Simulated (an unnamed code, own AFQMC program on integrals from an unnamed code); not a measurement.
# SiNH2 (doublet): AFQMC on the coupled-cluster ladder at distance Si1–N2 = 1.507 Å, cc-pVDZ, part 2 of 2

unnamed code, Gaussian basis, and an in-house AFQMC program on its integrals; all values are calculated; cc-pVDZ, frozen cores.

## 9. CCSDT(Q) on UHF

Input file in.yaml:

```yaml
crystal:
  periodic: [false, false, false]
  atoms:
    - {symbol: Si, position_ang: [0.000000, 0.000000, 0.573437]}
    - {symbol: N, position_ang: [0.000000, 0.000000, -0.933563]}
    - {symbol: H, position_ang: [0.000000, 0.834992, -1.502626]}
    - {symbol: H, position_ang: [0.000000, -0.834993, -1.502626]}
basis:
  gaussian: {orbitals: cc-pVDZ}
magnetization: {spin_polarized: true, initial_magnetization: 1}
correlation: {method: ccsdt_q, electrons: outside_noble_gas}
```

The run is started by

```sh
> dft run in.yaml --threads 1 --pin off --events-out ev --progress --plain --max-ram 1382MiB
```

What it wrote, shortened:

```text
Functional definition: HF
  name "HF"
  cite "Fock, Z. Phys. 61, 126 (1930) doi:10.1007/BF01340294"
  parent pbe
[...]
800 factors; integrals over basis functions are off by at most 2.2e-7 eV
[...]
mean field -9373.88097570 eV, -344.4837720121 hartree, gradient 5.1e-6 eV, S^2 0.771180; 3 other end points of the search recorded, 0 dependent functions left out
determinant -9373.88097570 eV, -344.4837720121 hartree, with singles and doubles -9380.96228708 eV, -344.7440054056 hartree
determinant -9372.62300002 eV, -344.4375422587 hartree, with singles and doubles -9379.64503956 eV, -344.6955974522 hartree
6 core orbitals not correlated: weight in the atoms' cores, before any rotation towards them, 1.000 or more for the frozen orbitals, at most 0.000 for the correlated occupied ones
reference -9373.88097570 eV, -344.4837720121 hartree; 6, 5 occupied and 30, 31 virtual orbitals, 800 factors
second order -6.38555501 eV of doubles, -0.00000000 eV of singles
cycle   1  -6.79453933 eV  change   -4.1e-1 eV  update   7.9e-2
[...]
cycle  15  -7.28513748 eV  change   -7.3e-7 eV  update   7.7e-7
perturbative correction -0.01659622 eV, -0.0006098999 hartree
Total energy: -9381.18270940 eV, -344.7521057763 hartree
```

Wall time 8.5 s (1 thread of Intel Xeon 6975P-C (Granite Rapids), shared host); peak memory 0.28 GiB.

From the report: ⟨S²⟩ of the determinant 0.771 (pure doublet: 0.75); correlation -7.3017 eV; T1 0.017; largest double amplitude 0.10.

## 10. Phaseless AFQMC, CISD trial on UHF

It reads the integrals that the CCSD(T) run on this determinant wrote.

The run is started by

```sh
> afqmc ham --method phaseless --trial cisd --walkers 60 --populations 1 --least-time 40 --time-step 0.005 --steps-per-block 50 --equilibration-blocks 28 --max-blocks 300 --target-error 0.0004 --factor-cut 1e-05 --start spin_pure --seed 1318 --release-times 0.24,0.51,0.99,1.62,2.4 --release-step 0.03 --release-every 4 --taylor-order 6
```

What it wrote:

```text
orbitals 36  electrons 6 5  factors 282 of 407
reference energy -344.48376833 Eh
CCSD correlation -0.26022950 Eh in 10 cycles, weight of the determinant in the CISD state 0.8864
energy of the start -344.743082 Eh
 block  time / (1/Eh)  mean weight  energy / Eh
     1     0.250  0.9986  -344.742101
     2     0.500  1.0011  -344.743611
     3     0.750  1.0003  -344.746543
     4     1.000  0.9995  -344.743028
     5     1.250  1.0009  -344.745312
     6     1.500  0.9988  -344.746826
     7     1.750  1.0002  -344.751259
     8     2.000  0.9981  -344.766065
     9     2.250  0.9984  -344.766302
    10     2.500  1.0003  -344.749132
    15     3.750  1.0002  -344.742972
    22     5.500  1.0020  -344.750432
    29     7.250  1.0022  -344.750832
    36     9.000  1.0004  -344.754633
    43    10.750  1.0005  -344.747465
    50    12.500  0.9991  -344.753813
    57    14.250  1.0025  -344.760428
    64    16.000  0.9982  -344.750672
    71    17.750  1.0032  -344.743454
    78    19.500  0.9983  -344.747341
    85    21.250  0.9965  -344.755027
    92    23.000  0.9998  -344.755403
    99    24.750  1.0006  -344.752843
   106    26.500  0.9986  -344.748746
   113    28.250  1.0001  -344.751166
   120    30.000  0.9997  -344.745891
   127    31.750  0.9987  -344.749734
   134    33.500  1.0011  -344.758476
   141    35.250  0.9991  -344.755040
   148    37.000  1.0013  -344.752127
   155    38.750  1.0006  -344.755487
   162    40.500  1.0013  -344.748460
   169    42.250  1.0035  -344.750499
   176    44.000  0.9993  -344.759531
   183    45.750  0.9965  -344.745999
   190    47.500  0.9989  -344.754243
   197    49.250  1.0032  -344.749288
   204    51.000  0.9990  -344.747201
   211    52.750  1.0018  -344.748111
   218    54.500  1.0010  -344.760200
   225    56.250  1.0022  -344.753643
   232    58.000  1.0018  -344.753328
   239    59.750  0.9984  -344.750709
   246    61.500  1.0002  -344.747831
   253    63.250  1.0023  -344.749121
   260    65.000  0.9976  -344.751668
   267    66.750  1.0021  -344.758076
   274    68.500  1.0011  -344.761178
   281    70.250  0.9990  -344.757568
   288    72.000  0.9993  -344.743991
   295    73.750  1.0019  -344.746857
   302    75.500  0.9989  -344.752423
blocks merged  error / Eh  count
     1  0.000266  280
     2  0.000322  140
     4  0.000340  70
     8  0.000385  35
    16  0.000341  17
    32  0.000301  8
released: time / (1/Eh)  energy / Eh  error  mean overlap
  0.24  -344.751348  0.000370  1.0004
  0.51  -344.751426  0.000374  0.9991
  0.99  -344.752018  0.000397  0.9930
  1.62  -344.752670  0.000550  0.9784
  2.40  -344.751893  0.000597  0.9834
energy -344.751106 +/- 0.000385 Eh
```

Energy -9381.1555 ± 0.0105 eV. Caveats: constraint bias not in the error.

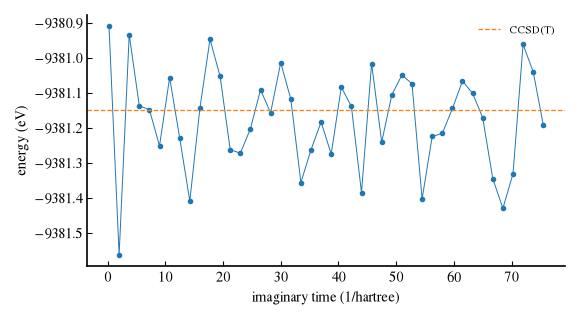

Block energies along the walk.

## 11. Phaseless AFQMC, single-determinant trial on UHF

It reads the integrals that the CCSD(T) run on this determinant wrote.

The run is started by

```sh
> afqmc ham --method phaseless --trial hf --walkers 120 --populations 1 --least-time 40 --time-step 0.005 --steps-per-block 20 --equilibration-blocks 112 --max-blocks 600 --target-error 0.0012000000000000001 --factor-cut 1e-05 --start spin_pure --seed 614 --taylor-order 6
```

What it wrote:

```text
orbitals 36  electrons 6 5  factors 282 of 407
reference energy -344.48376833 Eh
CCSD correlation -0.26022950 Eh in 10 cycles, weight of the determinant in the CISD state 0.8864
energy of the start -344.484087 Eh
 block  time / (1/Eh)  mean weight  energy / Eh
     1     0.100  1.0007  -344.548155
     2     0.200  1.0010  -344.592143
     3     0.300  1.0022  -344.625175
     4     0.400  1.0027  -344.659983
     5     0.500  0.9997  -344.674073
     6     0.600  1.0010  -344.682014
     7     0.700  1.0000  -344.695541
     8     0.800  1.0004  -344.697334
     9     0.900  0.9988  -344.706407
    10     1.000  1.0001  -344.704556
    18     1.800  1.0022  -344.795934
    35     3.500  1.0022  -344.809779
    52     5.200  1.0008  -344.718375
    69     6.900  1.0001  -344.725786
    86     8.600  1.0009  -344.739829
   103    10.300  0.9990  -344.734562
   120    12.000  0.9997  -344.731820
   137    13.700  1.0013  -344.766518
   154    15.400  0.9984  -344.729361
   171    17.100  0.9988  -344.751099
   188    18.800  1.0018  -344.748363
   205    20.500  0.9990  -344.772415
   222    22.200  0.9992  -344.722012
   239    23.900  0.9998  -344.763571
   256    25.600  0.9990  -344.741674
   273    27.300  0.9994  -344.771824
   290    29.000  1.0004  -344.738278
   307    30.700  0.9990  -344.755352
   324    32.400  1.0005  -344.793829
   341    34.100  1.0017  -344.732525
   358    35.800  0.9999  -344.738954
   375    37.500  1.0001  -344.725536
   392    39.200  0.9992  -344.744004
   409    40.900  1.0011  -344.737166
   426    42.600  1.0017  -344.750274
   443    44.300  0.9997  -344.746833
   460    46.000  0.9983  -344.801829
   477    47.700  0.9998  -344.750930
   494    49.400  1.0010  -344.764355
   511    51.100  0.9975  -344.741301
   528    52.800  0.9995  -344.718976
   545    54.500  1.0003  -344.732320
   562    56.200  1.0010  -344.763106
   579    57.900  1.0016  -344.723552
   596    59.600  1.0028  -344.756419
   613    61.300  0.9995  -344.747093
   630    63.000  1.0002  -344.755880
   647    64.700  0.9992  -344.730972
   664    66.400  1.0005  -344.849663
   681    68.100  1.0019  -344.774229
   698    69.800  0.9991  -344.753637
blocks merged  error / Eh  count
     1  0.000973  600
     2  0.001295  300
     4  0.001666  150
     8  0.001969  75
    16  0.002168  37
    32  0.002632  18
    64  0.001923  9
energy -344.753912 +/- 0.002632 Eh
```

Energy -9381.2319 ± 0.0716 eV. Caveats: constraint bias not in the error; error above the target.

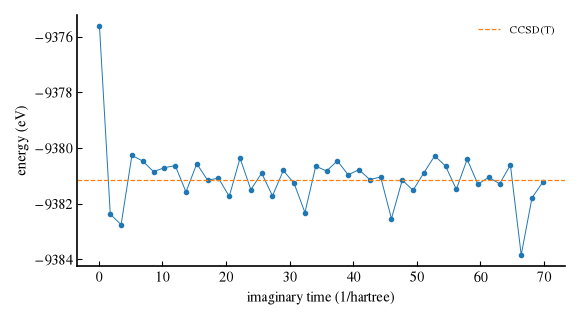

Block energies along the walk.

## 12. Free-projection AFQMC, CISD trial on UHF

It reads the integrals that the CCSD(T) run on this determinant wrote.

The run is started by

```sh
> afqmc ham --method free --trial cisd --walkers 60 --time-step 0.03 --max-blocks 80 --target-error 0.0004 --factor-cut 1e-05 --seed 8239 --times 0,0.21,0.42,0.81,1.2,1.8,2.4,3 --taylor-order 8
```

What it wrote:

```text
orbitals 36  electrons 6 5  factors 282 of 407
reference energy -344.48376833 Eh
CCSD correlation -0.26022950 Eh in 10 cycles, weight of the determinant in the CISD state 0.8864
repeat  energy at the last time / Eh  error
    10  -344.751056  0.001432
    20  -344.750036  0.001148
    30  -344.750349  0.000873
    40  -344.750363  0.000730
    50  -344.750220  0.000631
    60  -344.750450  0.000579
    70  -344.750778  0.000526
    80  -344.750667  0.000479
time / (1/Eh)  energy / Eh  error  mean overlap
  0.00  -344.744125  0.000272  1.1280
  0.21  -344.748024  0.000282  1.1335
  0.42  -344.749546  0.000290  1.1334
  0.81  -344.751327  0.000318  1.1276
  1.20  -344.751506  0.000312  1.1296
  1.80  -344.751768  0.000369  1.1278
  2.40  -344.751180  0.000469  1.1570
  3.00  -344.750667  0.000479  1.1922
energy -344.750667 +/- 0.000479 Eh
```

Energy -9381.1436 ± 0.0130 eV. Caveats: remainder of the start not in the error.

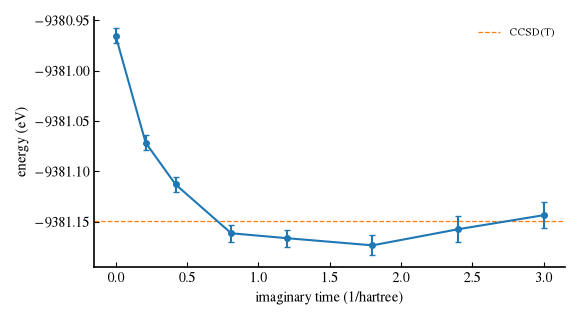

Energy against projection time, with error bars.

## 13. AFQMC on the ladder

On the UHF determinant, counted from CCSDT(Q) (a yardstick, not exact):

```csv
level,energy (eV),from CCSDT(Q) (meV),statistical error (meV)
HF,-9373.8809,+7301.8,
MP2,-9380.2664,+916.3,
CCSD,-9380.9621,+220.6,
CCSD(T),-9381.1490,+33.7,
CCSDT(Q),-9381.1827,0.0,
"Phaseless AFQMC, CISD trial, step 0.005, 60 walkers",-9381.1555,+27.2,10.5
"Phaseless AFQMC, single-determinant trial, step 0.005, 120 walkers",-9381.2319,-49.1,71.6
"Free-projection AFQMC, CISD trial, step 0.03, 60 walkers",-9381.1436,+39.1,13.0
```

The functionals' totals stand on their own zeros and serve differences with other points: PBE -9391.959 eV; r2SCAN -9396.283 eV; PBE0 -9392.856 eV; B3LYP -9398.451 eV; wB97M-V -9396.767 eV; B2PLYP -9392.964 eV.

## 14. Outcome

This closing draws on all 2 parts.

```
                                                      quantity             value
                                  CCSD(T) on UHF from CCSDT(Q)         +33.7 meV
              Phaseless AFQMC, CISD trial on UHF from CCSDT(Q)  +27.2 ± 10.5 meV
Phaseless AFQMC, single-determinant trial on UHF from CCSDT(Q)  -49.1 ± 71.6 meV
        Free-projection AFQMC, CISD trial on UHF from CCSDT(Q)  +39.1 ± 13.0 meV
```

**Reading.** On UHF the phaseless walk with the CISD trial lies +27.2 meV from CCSDT(Q), within three error bars. Free projection has no constraint; at the last time it gives +39.1 ± 13.0 meV, and from a start that isn't spin pure other spins can mix in. Error bars are statistical and leave out the constraint, the time step and what remains of the start.
